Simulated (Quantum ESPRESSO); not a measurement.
# X-ray absorption near the K edge of Ge: what the core hole does

Ge (space group P6₃/mmc, No. 194); a = 3.998 Å and c = 6.599 Å. The nearest neighbours of the Ge atom in question are four Ge at 2.45 to 2.47 Å. Quantum ESPRESSO's XSpectra gave the spectrum, with PBEsol and dipole transitions into the empty bands. The lines are broadened by a Lorentzian of 0.98 eV half width that widens to 1.75 eV at 25 eV.

Both curves are for the same site and scaled to the same mean over the first 20 eV, so a change of the whole doesn't show. Each counts energy from its own Fermi level.

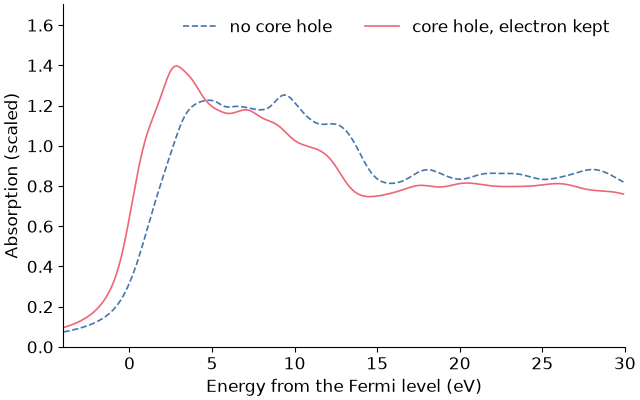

With the hole, the first 6 eV of the scaled curve hold 26 % more weight than without it. Point by point the curves differ by up to 34 % of the greatest height. One expects this: the hole pulls the empty states of its own atom down. A strong maximum moves from 4.8 to 2.8 eV. The holes repeat every 6.9 Å, close enough that they may still act on each other. This is not the usual form of Ge, which has the space group Fd3̄m.

Unless a measurement is named, the values are calculated.

Measured cost of the runs behind these results (PBEsol, Ge, cutoff 40 Ry), all on 4 MPI ranks of Arm Neoverse V1, shared host:

| program | run | atoms | k-mesh | core hole | wall time |
| --- | --- | --- | --- | --- | --- |
| Quantum ESPRESSO's pw.x | SCF | 4 | 8×8×4 | – | 4.9 s |
| Quantum ESPRESSO's xspectra.x | absorption spectrum | 4 | 7×7×4 | – | 51 s |
| Quantum ESPRESSO's pw.x | SCF | 12 | 5×5×5 | XCH | 35 s |
| Quantum ESPRESSO's xspectra.x | absorption spectrum | 12 | 4×4×4 | XCH | 2 min |

Each time is that of one step. Some steps read the files of earlier runs, which need not all be listed here.

[This study's Quantum ESPRESSO runs used version 7.5.]
